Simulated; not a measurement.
# W₃S: geometry relaxation (part 1 of 2)

The run: geometry relaxation of W₃S (slab, 4 atoms in the cell). Method and program: DFT PBE, scalar-relativistic, plane waves, PAW, PAW set soft_1, no spin polarisation.

The structure derives from an entry of the Crystallography Open Database. The input holds or restrains some coordinates. Figures and captions count atoms from 1; the log counts them from 0 in places.

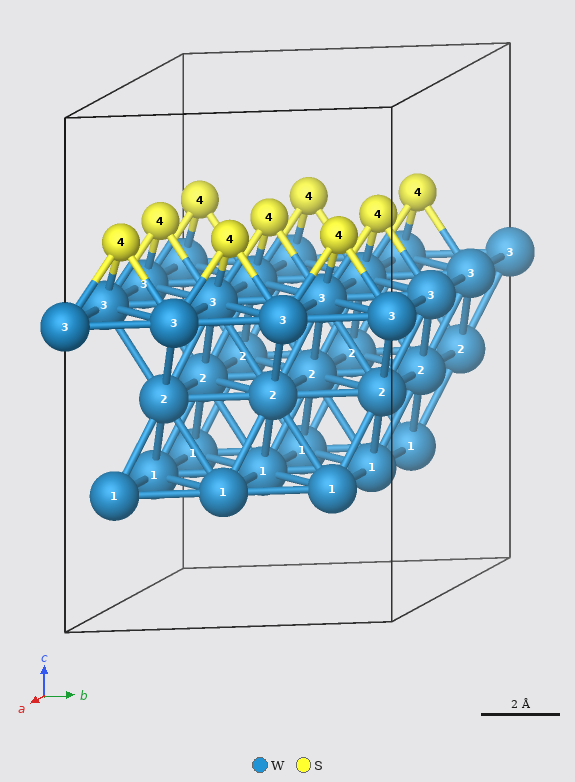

*The input geometry (ball-and-stick view of the 3 × 3 repeat of the cell, with the vacuum cut short, seen slightly off an axis; atoms are numbered from 1 in the order of the input).*

## Summary

```tsv
quantity	value
outcome	converged under the restraints of the input
electrons treated	48
free energy	−32057.3018 eV
work function, top face	4.51 eV
work function, bottom face	5.24 eV
Fermi energy	5.833 eV
gap on the k-point mesh	none (metallic)
final volume	142.55 Å³
work function (upper face)	4.51 eV
largest force (length of the vector) at the end, held atoms and coordinates included	2.406 eV/Å
hardware	1 thread of Intel Xeon (Granite Rapids), 32 GiB of memory available, shared host
wall time	32 s
peak memory	0.48 GiB
```

## Remarks

Spin–orbit coupling is left out, which matters for W.

## Input
```yaml
crystal:
  lattice:
    - [2.8547213223, 0.0, 0.0]
    - [-1.4273606611, 2.4722611858, 0.0]
    - [0.0, 0.0, 20.1973423488]
  atoms:
    - { symbol: W, position: [0.6666666667, 0.3333333333, 0.1980458583] }
    - { symbol: W, position: [0.3333333333, 0.6666666667, 0.3143385345] }
    - { symbol: W, position: [0.0, 0.0, 0.4306181575] }
    - { symbol: S, position: [0.5, 0.3333333333, 0.5256609571] }
basis:
  ecutwfc: 420
kpoints:
  mp_grid: { grid: [9, 9, 1] }
hamiltonian:
  xc: pbe
  pseudopotentials: { kind: paw, paw: { folder: soft_1 } }
scf:
  occupations: { method: gaussian, width: 0.1 }
output:
  forces: true
  eigenvalues: true
relax:
  adjacent_minimum: "off"
  f_tol: 0.025
  max_steps: 16
  constraints: [{ sites: [0, 1, 2] }, { sites: [3], fix: xy }]
efield:
  axis: 3
  dipole_correction: true
  ramp_width: 0.04
```

Run as:
```bash
dft run input.yaml --threads 1 --pin off --max-ram 3072MiB --backend cpu --events-out ev --progress --plain --runs-dir out
```

## Log
```
Engine: dft, x86_64-unknown-linux-gnu
Pseudopotentials: kind: paw
Pseudopotential: W, paw, valence charge 14, recommended cutoff 420 eV (normal), [file]
Pseudopotential: S, paw, valence charge 6, recommended cutoff 420 eV (normal), [file]
Functional definition: PBE
  parameter kappa = 0.804
  parameter beta = 0.06672455060314922
  exchange = pbe_x(kappa = kappa, mu = beta*pi^2/3)
  correlation = pbe_c(beta = beta)
Crystal: 4 atoms, lattice volume = 142.545 Å³
Basis set: ecut = 420 eV, 2791 PW (Γ), exchange–correlation on 40×40×288 points (8 copies of the dense FFT grid, shifted against one another)
Bands: 29, of which v1, the nominal top of the filled ones, is band 24 counted from 1 (23 counted from 0)
Symmetry: 1 space group operations
Space group: P1 (ITA 1), of the structure as read, at distance tolerance 5.2e-5 Å
k-points: 41 of 81 (time reversal used)
Non-local potential: W, projectors of the file, l = 0: 3, l = 1: 2, l = 2: 2, l = 3: 1
Non-local potential: S, projectors of the file, l = 0: 2, l = 1: 2, l = 2: 1
PAW form: soft (Blöchl's): semilocal exchange-correlation on the pseudo side does not see the compensation charge
PAW one-centre angular grid: W, 590 points (default); XC on 64 Gauss nodes
PAW one-centre angular grid: S, 110 points (default); XC on 64 Gauss nodes
Initial density: superposition of atomic densities (neutral atoms: chi_scale 0, normalization atom)
Initial wavefunctions: pseudopotential atomic-orbital guess
Functional: x = pbe(κ = 0.804, μ = 0.2195149727645171), c = pbe(β = 0.06672455060314922)
SCF iter   1: F=—  HF=-32058.878325 eV  |F-HF|=—  |Δ(HF+E_count)|=         —  Δρ=4.05e-2  dr2=1.91e1  ethr=3.10e-3  p=0.000 e·Å  D=1.84e-6 V/Å  ΔV_dip=-0.00 eV  dr2_dipole=2.32e0  V_vac-E_F(+/−)=7.01/7.01 eV  ⟨swp⟩=8.4  Hψ=6442  notcnv=0
efield: sawtooth ramp at fractional position 0.8419 (placed from the atoms, in the widest stretch of the axis that holds none; the zero of the levels goes with the place), width 0.0400; the density the first Hamiltonian is built on has a dipole p = 0.000 e·Å; the dipole correction subtracts the counter field D = 1.84e-6 V/Å, which shifts the + side's vacuum level by -0.00 eV against the − side's; the planar-averaged density in the ramp window peaks in size at 1.9e-6 e/Å³
preconditioner: auto → LDOS  [metal: Δε(μ)=0.027 eV  Ē_g=5.632 eV  σ=0.100 eV  W_gap=0.15  n_scr=14 (ndim 8)  ℏωp=15.2 eV  f_vac=0.483  D(μ)=3.15/eV (n_scr^D=12)  β→1.0]
SCF iter   2: F=—  HF=-32058.089750 eV  |F-HF|=—  |Δ(HF+E_count)|=   7.89e-1  Δρ=2.89e-2  dr2=9.54e0  ethr=3.10e-3  p=-0.026 e·Å  D=-3.31e-2 V/Å  ΔV_dip=0.67 eV  dr2_dipole=1.02e0  V_vac-E_F(+/−)=3.67/3.00 eV  ⟨swp⟩=4.0  Hψ=3121  notcnv=0  defer=7
SCF iter   3: F=—  HF=-32057.368544 eV  |F-HF|=—  |Δ(HF+E_count)|=   7.21e-1  Δρ=9.41e-3  dr2=1.79e0  ethr=3.10e-3  p=0.055 e·Å  D=6.98e-2 V/Å  ΔV_dip=-1.41 eV  dr2_dipole=7.34e-1  V_vac-E_F(+/−)=4.84/6.25 eV  ⟨swp⟩=3.9  Hψ=2856  notcnv=0  defer=7
SCF iter   4: F=—  HF=-32057.260822 eV  |F-HF|=—  |Δ(HF+E_count)|=   1.08e-1  Δρ=3.68e-3  dr2=1.46e-1  ethr=3.10e-3  p=0.024 e·Å  D=3.01e-2 V/Å  ΔV_dip=-0.61 eV  dr2_dipole=6.25e-2  V_vac-E_F(+/−)=4.75/5.35 eV  ⟨swp⟩=2.1  Hψ=1438  notcnv=0  defer=6
SCF iter   5: F=—  HF=-32057.261865 eV  |F-HF|=—  |Δ(HF+E_count)|=   1.04e-3  Δρ=1.62e-3  dr2=2.19e-2  ethr=3.03e-4  p=0.027 e·Å  D=3.48e-2 V/Å  ΔV_dip=-0.70 eV  dr2_dipole=7.41e-3  V_vac-E_F(+/−)=4.60/5.30 eV  ⟨swp⟩=2.1  Hψ=1685  notcnv=0  defer=6
SCF iter   6: F=—  HF=-32057.260516 eV  |F-HF|=—  |Δ(HF+E_count)|=   1.35e-3  Δρ=5.11e-4  dr2=2.42e-3  ethr=4.57e-5  p=0.028 e·Å  D=3.57e-2 V/Å  ΔV_dip=-0.72 eV  dr2_dipole=2.10e-3  V_vac-E_F(+/−)=4.60/5.32 eV  ⟨swp⟩=2.1  Hψ=1619  notcnv=0  defer=6
SCF iter   7: F=—  HF=-32057.260491 eV  |F-HF|=—  |Δ(HF+E_count)|=   2.49e-5  Δρ=2.20e-4  dr2=5.99e-4  ethr=5.04e-6  p=0.026 e·Å  D=3.28e-2 V/Å  ΔV_dip=-0.66 eV  dr2_dipole=5.08e-4  V_vac-E_F(+/−)=4.60/5.26 eV  ⟨swp⟩=2.1  Hψ=1531  notcnv=0  defer=6
SCF iter   8: F=—  HF=-32057.260474 eV  |F-HF|=—  |Δ(HF+E_count)|=   1.70e-5  Δρ=6.91e-5  dr2=1.94e-5  ethr=1.25e-6  p=0.024 e·Å  D=3.03e-2 V/Å  ΔV_dip=-0.61 eV  dr2_dipole=2.40e-9  V_vac-E_F(+/−)=4.61/5.22 eV  ⟨swp⟩=1.9  Hψ=1390  notcnv=0  defer=6
SCF iter   9: F=—  HF=-32057.260479 eV  |F-HF|=—  |Δ(HF+E_count)|=   5.24e-6  Δρ=3.89e-5  dr2=2.14e-5  ethr=3.26e-8  p=0.023 e·Å  D=2.96e-2 V/Å  ΔV_dip=-0.60 eV  dr2_dipole=6.00e-6  V_vac-E_F(+/−)=4.61/5.20 eV  ⟨swp⟩=10.5  Hψ=6286  notcnv=0
SCF iter  10: F=-32057.260466 eV  HF=-32057.260480 eV  |F-HF|=1.38e-5  |Δ(HF+E_count)|=   3.85e-7  Δρ=2.26e-5  dr2=9.06e-6  ethr=3.26e-8  p=0.023 e·Å  D=2.93e-2 V/Å  ΔV_dip=-0.59 eV  dr2_dipole=5.31e-6  V_vac-E_F(+/−)=4.61/5.20 eV  ⟨swp⟩=3.8  Hψ=4181  notcnv=0
SCF 1 converged in 10 iterations: F = -32057.260466 eV  dr2 = 9.06e-6
  greatest PAW one-centre occupation: 0.999 electrons in one spin orbital (limit 2), on the W atom at site 1 (counted from 0), in its partial waves of l = 0
relax step   1: F+E_penalty+E_count = -32057.26046576 eV  Δ(F+E_penalty+E_count) = +0.000e0 eV  max|allowed force component| = 9.318e-1 eV/Å  Δτ_max = 0.0000 Å  (10 SCF iters, dr2 threshold 1.56e-5 eV, accepted)
Initial density: handed on by an earlier stage of this run
Initial wavefunctions: those handed on with the density
iter 1 solved again at ethr=9.94e-5 eV; its pass at ethr=3.10e-3 eV (dr2=4.77e-2 eV) is discarded
SCF iter   1: F=—  HF=-32057.306878 eV  |F-HF|=—  |Δ(HF+E_count)|=         —  Δρ=3.37e-3  dr2=4.46e-2  ethr=9.94e-5  p=0.023 e·Å  D=2.93e-2 V/Å  ΔV_dip=-0.59 eV  dr2_dipole=2.01e-2  V_vac-E_F(+/−)=4.58/5.18 eV  ⟨swp⟩=2.0  Hψ=4676  notcnv=0  defer=6
efield: sawtooth ramp at fractional position 0.8419 (handed on by an earlier solve), width 0.0400; the density the first Hamiltonian is built on has a dipole p = 0.023 e·Å; the dipole correction subtracts the counter field D = 2.93e-2 V/Å, which shifts the + side's vacuum level by -0.59 eV against the − side's; the planar-averaged density in the ramp window peaks in size at 4.8e-6 e/Å³
preconditioner: auto → LDOS  [metal: Δε(μ)=0.053 eV  Ē_g=5.558 eV  σ=0.100 eV  W_gap=0.29  n_scr=14 (ndim 8)  ℏωp=15.2 eV  f_vac=0.491  D(μ)=3.73/eV (n_scr^D=12)  β→1.0]
SCF iter   2: F=—  HF=-32057.303692 eV  |F-HF|=—  |Δ(HF+E_count)|=   3.19e-3  Δρ=1.89e-3  dr2=2.43e-2  ethr=9.30e-5  p=0.028 e·Å  D=3.58e-2 V/Å  ΔV_dip=-0.72 eV  dr2_dipole=5.19e-3  V_vac-E_F(+/−)=4.49/5.21 eV  ⟨swp⟩=2.0  Hψ=1740  notcnv=0  defer=6
SCF iter   3: F=—  HF=-32057.301480 eV  |F-HF|=—  |Δ(HF+E_count)|=   2.21e-3  Δρ=6.67e-4  dr2=1.94e-3  ethr=5.06e-5  p=0.026 e·Å  D=3.32e-2 V/Å  ΔV_dip=-0.67 eV  dr2_dipole=2.91e-5  V_vac-E_F(+/−)=4.54/5.21 eV  ⟨swp⟩=2.0  Hψ=1663  notcnv=0  defer=6
SCF iter   4: F=—  HF=-32057.301046 eV  |F-HF|=—  |Δ(HF+E_count)|=   4.34e-4  Δρ=1.25e-4  dr2=6.72e-5  ethr=4.04e-6  p=0.027 e·Å  D=3.45e-2 V/Å  ΔV_dip=-0.70 eV  dr2_dipole=1.87e-5  V_vac-E_F(+/−)=4.52/5.22 eV  ⟨swp⟩=3.1  Hψ=2218  notcnv=0  defer=6
SCF iter   5: F=-32057.301038 eV  HF=-32057.301044 eV  |F-HF|=5.58e-6  |Δ(HF+E_count)|=   2.29e-6  Δρ=4.32e-5  dr2=6.68e-6  ethr=1.13e-7  p=0.027 e·Å  D=3.47e-2 V/Å  ΔV_dip=-0.70 eV  dr2_dipole=3.79e-6  V_vac-E_F(+/−)=4.52/5.22 eV  ⟨swp⟩=10.3  Hψ=6331  notcnv=0
SCF 2 converged in 5 iterations: F = -32057.301038 eV  dr2 = 6.68e-6
relax step   2: F+E_penalty+E_count = -32057.30103827 eV  Δ(F+E_penalty+E_count) = -4.057e-2 eV  max|allowed force component| = 1.447e-1 eV/Å  Δτ_max = 0.0723 Å  (5 SCF iters, dr2 threshold 5.43e-5 eV, accepted)
SCF iter   1: F=—  HF=-32057.302029 eV  |F-HF|=—  |Δ(HF+E_count)|=         —  Δρ=6.01e-4  dr2=1.37e-3  ethr=2.65e-5  p=0.027 e·Å  D=3.47e-2 V/Å  ΔV_dip=-0.70 eV  dr2_dipole=5.65e-4  V_vac-E_F(+/−)=4.52/5.22 eV  ⟨swp⟩=2.2  Hψ=2492  notcnv=0  defer=4
efield: sawtooth ramp at fractional position 0.8419 (handed on by an earlier solve), width 0.0400; the density the first Hamiltonian is built on has a dipole p = 0.027 e·Å; the dipole correction subtracts the counter field D = 3.47e-2 V/Å, which shifts the + side's vacuum level by -0.70 eV against the − side's; the planar-averaged density in the ramp window peaks in size at 5.0e-6 e/Å³
preconditioner: auto → LDOS  [metal: Δε(μ)=0.050 eV  Ē_g=5.577 eV  σ=0.100 eV  W_gap=0.28  n_scr=14 (ndim 8)  ℏωp=15.2 eV  f_vac=0.492  D(μ)=3.93/eV (n_scr^D=14)  β→1.0]
SCF iter   2: F=—  HF=-32057.301875 eV  |F-HF|=—  |Δ(HF+E_count)|=   1.54e-4  Δρ=3.31e-4  dr2=7.42e-4  ethr=2.86e-6  p=0.028 e·Å  D=3.59e-2 V/Å  ΔV_dip=-0.72 eV  dr2_dipole=1.87e-4  V_vac-E_F(+/−)=4.50/5.23 eV  ⟨swp⟩=3.0  Hψ=2489  notcnv=0  defer=4
SCF iter   3: F=—  HF=-32057.301813 eV  |F-HF|=—  |Δ(HF+E_count)|=   6.13e-5  Δρ=1.07e-4  dr2=4.88e-5  ethr=1.55e-6  p=0.028 e·Å  D=3.55e-2 V/Å  ΔV_dip=-0.72 eV  dr2_dipole=1.53e-6  V_vac-E_F(+/−)=4.51/5.23 eV  ⟨swp⟩=2.0  Hψ=1698  notcnv=0  defer=4
SCF iter   4: F=—  HF=-32057.301804 eV  |F-HF|=—  |Δ(HF+E_count)|=   9.05e-6  Δρ=2.38e-5  dr2=2.48e-6  ethr=1.02e-7  p=0.028 e·Å  D=3.58e-2 V/Å  ΔV_dip=-0.72 eV  dr2_dipole=7.82e-7  V_vac-E_F(+/−)=4.51/5.23 eV  ⟨swp⟩=2.5  Hψ=1873  notcnv=0  defer=4
SCF iter   5: F=-32057.301804 eV  HF=-32057.301805 eV  |F-HF|=1.31e-7  |Δ(HF+E_count)|=   6.39e-8  Δρ=8.72e-6  dr2=2.62e-7  ethr=2.73e-9  p=0.028 e·Å  D=3.59e-2 V/Å  ΔV_dip=-0.72 eV  dr2_dipole=1.42e-7  V_vac-E_F(+/−)=4.51/5.23 eV  ⟨swp⟩=9.1  Hψ=5813  notcnv=0
SCF 3 converged in 5 iterations: F = -32057.301804 eV  dr2 = 2.62e-7
relax step   3: F+E_penalty+E_count = -32057.30180438 eV  Δ(F+E_penalty+E_count) = -7.661e-4 eV  max|allowed force component| = 2.067e-2 eV/Å  Δτ_max = 0.0122 Å  (5 SCF iters, dr2 threshold 1.31e-6 eV, accepted)
iter 1 solved again at ethr=5.48e-10 eV; its pass at ethr=3.10e-3 eV (dr2=2.63e-7 eV) is discarded
```
